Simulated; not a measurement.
# Ga2SiS: what a guessed cell relaxes into

Where does this trial cell of Ga2SiS go when cell and atoms are let free?

Program: an electronic-structure code. Level of theory: DFT PBE, scalar-relativistic, plane waves, PAW. These are calculated values, not measurements.

## Step 1: The starting structure

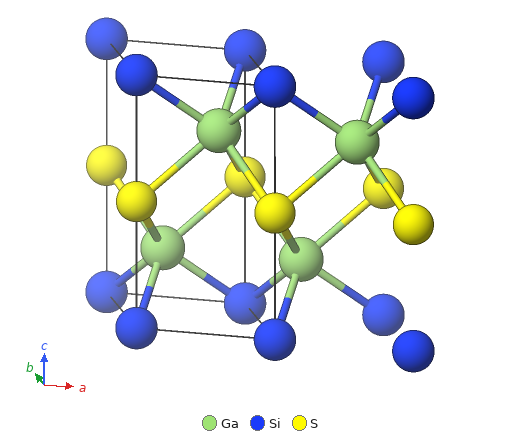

The starting structure, seen slightly off an axis (gallium green, silicon blue, sulfur yellow). 2×1×1 cells are drawn. Atoms on the faces are drawn again on the opposite ones.

Structure file:

```xyz
4
Lattice="3.4876 0.0000 0.0000 -1.7438 3.0204 0.0000 0.0000 0.0000 6.2635" Properties=species:S:1:pos:R:3 pbc="T T T"
Ga    1.7438    1.0068    4.7786
Ga    0.0000    2.0136    1.4849
Si    0.0000    0.0000    0.0000
S     0.0000    0.0000    3.1317
```

Recipe of the guess: species swapped into a database cell of LiTiS2 (P-3m1, No. 164), with S on the Li sites, Si on the Ti sites and Ga on the S sites. Its size is a rough estimate.

## Step 2: The guess as it stands, on a coarse mesh

input.yaml

```yaml
crystal:
  lattice:
    - [3.48762953, 0.0, 0.0]
    - [-1.74381477, 3.02037577, 0.0]
    - [0.0, 0.0, 6.26349935]
  atoms:
    - { symbol: Ga, position: [0.66666667, 0.33333333, 0.76293147] }
    - { symbol: Ga, position: [0.33333333, 0.66666667, 0.23706853] }
    - { symbol: Si, position: [0.0, 0.0, 0.0] }
    - { symbol: S, position: [0.0, 0.0, 0.5] }
basis:
  ecutwfc: 420
kpoints:
  mp_grid: { grid: [6, 6, 4] }
hamiltonian:
  xc: pbe
scf:
  occupations: { method: gaussian, width: 0.1 }
  lower_state_search: "off"
output:
  forces: true
  stress: true
  eigenvalues: true
```

Launch:

```console
dft run input.yaml --threads 1 --pin off --max-ram 2048MiB --backend cpu --events-out ev --progress --plain --runs-dir out
```

What it wrote, shortened:

```text
[...]
SCF converged after 6 iterations
Free energy (F): -9103.405204 eV
[...]
E sigma→0 (E₀):  -9103.402990 eV
Entropy (-TS):   -0.004429 eV (-1.107 meV/atom)
Fermi energy:    10.153850 eV
[...]
--- Forces (eV/Å), atoms counted from 1 ---
  atom   1  Ga     0.00000000     0.00000000    -0.55774209
  atom   2  Ga    -0.00000000     0.00000000     0.55774209
  atom   3  Si     0.00000000     0.00000000     0.00000000
  atom   4  S      0.00000000     0.00000000     0.00000000
[...]
--- Stress (GPa, compression-positive) ---
        7.404892      -0.000000       0.000000
       -0.000000       7.404892       0.000000
        0.000000       0.000000      14.604868
  P = ⅓ Tr σ = 9.8049 GPa (98.049 kbar)
--- Band table (eV; the first three rows and the last of 24) ---
  k-point 0: bands = ["-4.9171", "-4.8839", "-4.8839", "-4.8681", "-4.8681", "-4.8638", "-4.8536", "-4.8536", "-4.8286", "-4.8286", "-4.7914", "-0.7987", "1.1306", "8.3871", "8.3871", "9.0032", "10.3847", "12.5570", "12.5570", "13.5937", "13.5937", "14.8417"]
[...]
```

Run time: 2.4 s. Hardware: 1 thread of Intel Xeon Platinum 8488C (Sapphire Rapids), shared host; peak memory 0.39 GiB.

The probe gives pressure 9.8 GPa, largest force 0.56 eV/Å, gap on this mesh none (metal). A guess like this is first relaxed loosely on the coarse mesh.

(Part 1 of 3 ends here.)
